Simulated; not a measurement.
**H3O2PSe: single points with varied inputs**

Aim: run H3O2PSe under a spread of inputs, and see what each costs and gives.

Method: the settings change from run to run; program: unnamed code, Gaussian basis.

**1. The molecule**

An earlier PBE0-D4 in a triple-zeta def2 set relaxation fixed the geometry.

7 atoms, charge 0, spin multiplicity 1.

Atoms are counted from 1 here; the program's logs count them from 0.

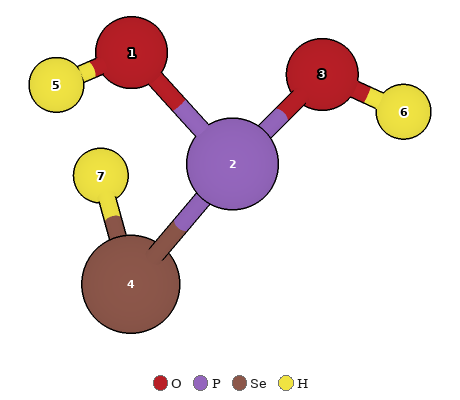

The geometry (oxygen red, phosphorus purple, selenium brown, hydrogen yellow); atoms are numbered from 1 in the order of the file.

**2. B2GP-PLYP/cc-pVTZ-DK**

Set apart from the defaults: a point charge of -1.00 e beside it.

in.yaml

```yaml
crystal:
  periodic: [false, false, false]
  atoms:
    - {symbol: O, position_ang: [-1.058775, 1.011621, 0.154392]}
    - {symbol: P, position_ang: [-0.509902, -0.482938, 0.496363]}
    - {symbol: O, position_ang: [0.804369, 0.090308, 1.264924]}
    - {symbol: Se, position_ang: [0.323139, -1.153362, -1.547569]}
    - {symbol: H, position_ang: [-1.793351, 0.974152, -0.466590]}
    - {symbol: H, position_ang: [1.216925, -0.602357, 1.790152]}
    - {symbol: H, position_ang: [1.078695, 0.094476, -1.737273]}
basis:
  gaussian: {orbitals: cc-pVTZ-DK, point_charges: [{charge: -1.00, position_ang: [3.729, -0.213, 0.412]}]}
hamiltonian: {xc: {name: B2GP-PLYP}}
```

Run with:

```bash
$ dft run in.yaml --threads 2 --pin off --events-out ev --progress --plain --max-ram 4352MiB
```

Output:

```text
Functional definition: B2GP-PLYP
  name "B2GP-PLYP"
  cite "Karton, Tarnopolsky, Lamère, Schatz & Martin, J. Phys. Chem. A 112, 12868 (2008) doi:10.1021/jp801805p"
  cite "Becke, Phys. Rev. A 38, 3098 (1988) doi:10.1103/PhysRevA.38.3098"
  cite "Lee, Yang & Parr, Phys. Rev. B 37, 785 (1988) doi:10.1103/PhysRevB.37.785"
  parameter a = 0.65
  parameter c = 0.36
  exchange = (1 - a)*b88_x + a*exact_x
  correlation = (1 - c)*lyp_c + c*(mp2_os + mp2_ss)
1080 factors; integrals over basis functions are off by at most 9.7e-4 eV
mean field evaluation 1: about -79543.5366 eV, gradient 5.2e1 eV
mean field evaluation 2: about -79543.6784 eV, gradient 5.3e1 eV
mean field evaluation 4: about -79548.2039 eV, gradient 3.6e0 eV
mean field evaluation 8: about -79548.2477 eV, gradient 3.7e-1 eV
mean field evaluation 16: about -79548.2482 eV, gradient 2.4e-4 eV
mean field -79548.24824205 eV, -2923.3442031563 hartree, gradient 8.2e-6 eV, S^2 0.000000; 0 other end points of the search recorded, 0 dependent functions left out
16 core orbitals not correlated: weight in the atoms' cores, before any rotation towards them, 1.000 or more for the frozen orbitals, at most 0.000 for the correlated occupied ones
reference -79548.24834938 eV, -2923.3442071002 hartree; 18, 18 occupied and 145, 145 virtual orbitals, 1080 factors
second order -26.93685332 eV of doubles, -0.00000000 eV of singles
Total energy: -79557.94561657 eV, -2923.7005750965 hartree
Relativity: scalar
```

It took 3.7 s on 2 threads of INTEL XEON PLATINUM 8581C at 2.10GHz, shared host; peak memory 0.42 GiB.

**3. wB97X/def2-mTZVP**

Options: atoms shaken by 0.03 Å.

in.yaml

```yaml
crystal:
  periodic: [false, false, false]
  atoms:
    - {symbol: O, position_ang: [-1.090320, 1.013278, 0.157516]}
    - {symbol: P, position_ang: [-0.549987, -0.506218, 0.482187]}
    - {symbol: O, position_ang: [0.783025, 0.045693, 1.248756]}
    - {symbol: Se, position_ang: [0.337151, -1.176575, -1.551675]}
    - {symbol: H, position_ang: [-1.847751, 0.971525, -0.448738]}
    - {symbol: H, position_ang: [1.266129, -0.595197, 1.772177]}
    - {symbol: H, position_ang: [1.034916, 0.077522, -1.737200]}
basis:
  gaussian: {orbitals: def2-mTZVP}
hamiltonian: {xc: {name: wB97X}}
output: {forces: true}
```

Launched as before.

Output:

```text
Functional definition: wB97X
  name "wB97X"
  cite "Chai & Head-Gordon, J. Chem. Phys. 128, 084106 (2008) doi:10.1063/1.2834918"
  cite "Becke, J. Chem. Phys. 107, 8554 (1997) doi:10.1063/1.475007"
  parameter omega = 0.3/bohr
  parameter cx = 0.157706
  parameter cx1 = 0.726479
  parameter cx2 = 1.04760
  parameter cx3 = -5.70635
  parameter cx4 = 13.2794
  parameter css1 = -4.33879
  parameter css2 = 18.2308
  parameter css3 = -31.7430
  parameter css4 = 17.2901
  parameter cos1 = 2.37031
  parameter cos2 = -11.3995
  parameter cos3 = 6.58405
  parameter cos4 = -3.78132
  # The coefficients of nought are those of the uniform gas.
  exchange = spin_sum(e_x_unif_sr(omega)*poly(b97_u_x, 1 - cx, cx1, cx2, cx3, cx4)) + cx*exact_x_sr(omega)
      + exact_x_lr(omega)
  correlation = spin_sum(e_c_pw_same_spin*poly(b97_u_same, 1, css1, css2, css3, css4))
      + integral(e_c_pw_opposite_spin*poly(b97_u_opposite, 1, cos1, cos2, cos3, cos4))
1030 factors; integrals over basis functions are off by at most 1.0e-3 eV
298 factors; integrals over basis functions are off by at most 1.1e-5 eV
mean field evaluation 1: about -78777.4029 eV, gradient 6.3e1 eV
mean field evaluation 2: about -78774.5582 eV, gradient 7.6e1 eV
mean field evaluation 4: about -78783.6871 eV, gradient 1.6e0 eV
mean field evaluation 8: about -78783.7421 eV, gradient 1.5e-1 eV
mean field evaluation 16: about -78783.7424 eV, gradient 6.7e-4 eV
mean field -78783.74235070 eV, -2895.2491298498 hartree, gradient 6.4e-5 eV, S^2 0.000000; 0 other end points of the search recorded, 0 dependent functions left out
the calculation of the forces begins
reference -78783.74232397 eV, -2895.2491288675 hartree; 34, 34 occupied and 81, 81 virtual orbitals, 1030 factors
Total energy: -78783.74232397 eV, -2895.2491288675 hartree
Atom 0 at    -1.090320     1.013278     0.157516 Å, force    -0.147257    -0.122012    -0.292260 eV/Å
Atom 1 at    -0.549987    -0.506218     0.482187 Å, force     0.113576    -0.360874    -0.062434 eV/Å
Atom 2 at     0.783025     0.045693     1.248756 Å, force     0.070969     0.632165    -0.047552 eV/Å
Atom 3 at     0.337151    -1.176575    -1.551675 Å, force    -0.454039    -0.371753     0.219795 eV/Å
Atom 4 at    -1.847751     0.971525    -0.448738 Å, force     0.204098     0.081811     0.200180 eV/Å
Atom 5 at     1.266129    -0.595197     1.772177 Å, force    -0.099805    -0.358632     0.051135 eV/Å
Atom 6 at     1.034916     0.077522    -1.737200 Å, force     0.312458     0.499295    -0.068865 eV/Å
Dipole moment:    -0.076334    -0.068543     0.125838 e Å
```

Run time: 3.7 s. Hardware: 2 threads of INTEL XEON PLATINUM 8581C at 2.10GHz, shared host; peak memory 0.38 GiB.

Largest force 0.638 eV/Å, dipole 0.78 D.

**4. B2PLYP/def2-TZVPP**

Set apart from the defaults: the search for lower states set to light.

in.yaml

```yaml
crystal:
  periodic: [false, false, false]
  atoms:
    - {symbol: O, position_ang: [-1.058775, 1.011621, 0.154392]}
    - {symbol: P, position_ang: [-0.509902, -0.482938, 0.496363]}
    - {symbol: O, position_ang: [0.804369, 0.090308, 1.264924]}
    - {symbol: Se, position_ang: [0.323139, -1.153362, -1.547569]}
    - {symbol: H, position_ang: [-1.793351, 0.974152, -0.466590]}
    - {symbol: H, position_ang: [1.216925, -0.602357, 1.790152]}
    - {symbol: H, position_ang: [1.078695, 0.094476, -1.737273]}
basis:
  gaussian: {orbitals: def2-TZVPP}
hamiltonian: {xc: {name: B2PLYP}}
scf: {lower_state_search: light}
```

Launched as before.

Output:

```text
Functional definition: B2PLYP
  name "B2PLYP"
  cite "Grimme, J. Chem. Phys. 124, 034108 (2006) doi:10.1063/1.2148954"
  cite "Becke, Phys. Rev. A 38, 3098 (1988) doi:10.1103/PhysRevA.38.3098"
  cite "Lee, Yang & Parr, Phys. Rev. B 37, 785 (1988) doi:10.1103/PhysRevB.37.785"
  parameter a = 0.53
  parameter c = 0.27
  exchange = (1 - a)*b88_x + a*exact_x
  correlation = (1 - c)*lyp_c + c*(mp2_os + mp2_ss)
1221 factors; integrals over basis functions are off by at most 9.0e-4 eV
mean field evaluation 1: about -78755.0638 eV, gradient 5.9e1 eV
mean field evaluation 2: about -78755.2698 eV, gradient 5.9e1 eV
mean field evaluation 4: about -78760.7550 eV, gradient 4.3e0 eV
mean field evaluation 8: about -78760.8180 eV, gradient 4.8e-1 eV
mean field evaluation 16: about -78760.8185 eV, gradient 2.7e-4 eV
mean field -78760.81846357 eV, -2894.4066925359 hartree, gradient 4.0e-6 eV, S^2 0.000000; 0 other end points of the search recorded, 0 dependent functions left out
16 core orbitals not correlated: weight in the atoms' cores, before any rotation towards them, 1.000 or more for the frozen orbitals, at most 0.000 for the correlated occupied ones
reference -78760.81861321 eV, -2894.4066980352 hartree; 18, 18 occupied and 160, 160 virtual orbitals, 1221 factors
second order -29.75468181 eV of doubles, -0.00000000 eV of singles
Total energy: -78768.85237730 eV, -2894.7019334201 hartree
```

Wall time 3.7 s (2 threads of INTEL XEON PLATINUM 8581C at 2.10GHz, shared host); peak memory 0.46 GiB.

**5. revPBE/6-31G**

Changes to in.yaml since step 4:

```diff
@@ -11,4 +11,3 @@
 basis:
-  gaussian: {orbitals: def2-TZVPP}
-hamiltonian: {xc: {name: B2PLYP}}
-scf: {lower_state_search: light}
+  gaussian: {orbitals: 6-31G}
+hamiltonian: {xc: {name: revPBE}}
```

Launched as before.

Output:

```text
Functional definition: revPBE
  name "revPBE"
  cite "Zhang & Yang, Phys. Rev. Lett. 80, 890 (1998) doi:10.1103/PhysRevLett.80.890"
  cite "Perdew, Burke & Ernzerhof, Phys. Rev. Lett. 77, 3865 (1996) doi:10.1103/PhysRevLett.77.3865"
  parameter kappa = 1.245
  parameter beta = 0.06672455060314922
  exchange = pbe_x(kappa = kappa, mu = beta*pi^2/3)
  correlation = pbe_c(beta = beta)
858 factors; their error is unknown
mean field evaluation 1: about -78750.9698 eV, gradient 6.9e1 eV
mean field evaluation 2: about -78697.4583 eV, gradient 1.7e2 eV
mean field evaluation 4: about -78758.7911 eV, gradient 1.5e1 eV
mean field evaluation 8: about -78759.5578 eV, gradient 2.6e-1 eV
mean field evaluation 16: about -78759.4870 eV, gradient 1.1e-4 eV
mean field -78759.48697143 eV, -2894.3577611022 hartree, gradient 1.4e-5 eV, S^2 0.000000; 0 other end points of the search recorded, 0 dependent functions left out
reference -78759.48700753 eV, -2894.3577624291 hartree; 34, 34 occupied and 32, 32 virtual orbitals, 858 factors
Total energy: -78759.48700753 eV, -2894.3577624291 hartree
```

Wall time 0.5 s (2 threads of INTEL XEON PLATINUM 8581C at 2.10GHz, shared host); peak memory 0.38 GiB.

**6. B3LYP/cc-pVTZ**

Changes to in.yaml since step 5:

```diff
@@ -11,3 +11,4 @@
 basis:
-  gaussian: {orbitals: 6-31G}
-hamiltonian: {xc: {name: revPBE}}
+  gaussian: {orbitals: cc-pVTZ}
+hamiltonian: {xc: {name: B3LYP}}
+output: {forces: true}
```

The command is unchanged.

Output:

```text
Functional definition: B3LYP
  name "B3LYP"
  cite "Stephens, Devlin, Chabalowski & Frisch, J. Phys. Chem. 98, 11623 (1994) doi:10.1021/j100096a001"
  cite "Becke, Phys. Rev. A 38, 3098 (1988) doi:10.1103/PhysRevA.38.3098"
  cite "Lee, Yang & Parr, Phys. Rev. B 37, 785 (1988) doi:10.1103/PhysRevB.37.785"
  cite "Vosko, Wilk & Nusair, Can. J. Phys. 58, 1200 (1980) doi:10.1139/p80-159"
  parameter a0 = 0.2
  parameter ax = 0.72
  parameter ac = 0.81
  exchange = (1 - a0 - ax)*slater_x + ax*b88_x + a0*exact_x
  correlation = (1 - ac)*vwn_rpa_c + ac*lyp_c
1193 factors; their error is unknown
mean field evaluation 1: about -78779.1428 eV, gradient 7.3e1 eV
mean field evaluation 2: about -78753.0252 eV, gradient 1.4e2 eV
mean field evaluation 4: about -78787.0591 eV, gradient 6.8e0 eV
mean field evaluation 8: about -78787.5056 eV, gradient 3.3e-1 eV
mean field evaluation 16: about -78787.5057 eV, gradient 2.3e-5 eV
mean field -78787.50573854 eV, -2895.3874318017 hartree, gradient 2.3e-5 eV, S^2 0.000000; 0 other end points of the search recorded, 0 dependent functions left out
the calculation of the forces begins
reference -78787.50596568 eV, -2895.3874401492 hartree; 34, 34 occupied and 145, 145 virtual orbitals, 1193 factors
Total energy: -78787.50596568 eV, -2895.3874401492 hartree
Atom 0 at    -1.058775     1.011621     0.154392 Å, force    -0.199826     0.459244    -0.103290 eV/Å
Atom 1 at    -0.509902    -0.482938     0.496363 Å, force    -0.399490    -0.535183     0.231169 eV/Å
Atom 2 at     0.804369     0.090308     1.264924 Å, force     0.412198     0.163825     0.270476 eV/Å
Atom 3 at     0.323139    -1.153362    -1.547569 Å, force     0.124053    -0.198910    -0.383370 eV/Å
Atom 4 at    -1.793351     0.974152    -0.466590 Å, force    -0.043900     0.056412    -0.022381 eV/Å
Atom 5 at     1.216925    -0.602357     1.790152 Å, force     0.057954    -0.000111     0.043962 eV/Å
Atom 6 at     1.078695     0.094476    -1.737273 Å, force     0.049011     0.054723    -0.036567 eV/Å
Dipole moment:    -0.100083    -0.078037     0.135269 e Å
```

Wall time 2.7 s (2 threads of INTEL XEON PLATINUM 8581C at 2.10GHz, shared host); peak memory 0.47 GiB.

Largest force 0.707 eV/Å, dipole 0.89 D.

[end of part 1 of 2]

Hardware used for the timed runs behind this: 2 threads of Intel Xeon Platinum 8581C. The machines were shared, and the program was a development build.
